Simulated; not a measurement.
# Valence photoemission of TiPt₃: which shell makes which peak

TiPt₃ (space group Pm3̄m, No. 221); a = 3.897 Å. Computed with PBEsol (a plane-wave cutoff of 420 eV and 10 × 10 × 10 k-points); the density of states was taken on 16 × 16 × 16 k-points. Each shell's density of states is weighted with its atomic cross section and its angular factor (linearly polarised light, analyser at 30°) and broadened (Gaussian of 0.35 eV, Lorentzian of 0.1 eV).

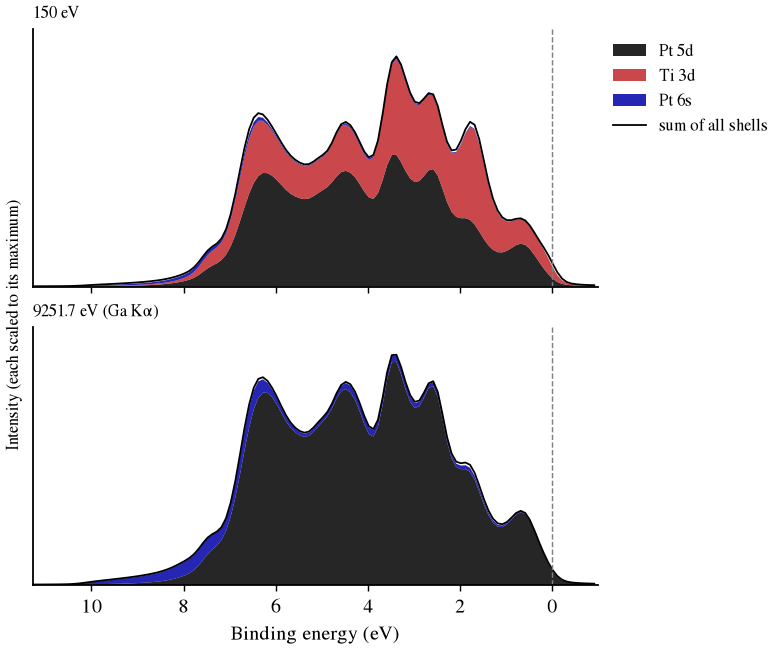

At 150 eV the plotted intensity is mostly Pt 5d (60 %) with Ti 3d (37 %). At 9251.7 eV the plotted intensity is almost purely Pt 5d (93 %). The share of Pt 5d grows the most on going to the higher photon energy. Between 150 and 9251.7 eV the cross section per electron falls by a factor of 3.9 × 10⁶ for Ti 3d and of 1000 for Pt 5d.

Measured spectra hold satellites and a background too, and their peaks are shifted by self-energy effects. The run has no spin–orbit coupling, which matters for Pt.

Run time: 8.6 s on 4 threads of Intel Xeon Platinum 8259CL at 2.50GHz (Skylake/Cascade Lake), shared host (SCF, bands and DOS, PBEsol, TiPt3, 4 atoms, k-mesh 10×10×10, cutoff 420 eV, dense mesh 16×16×16).
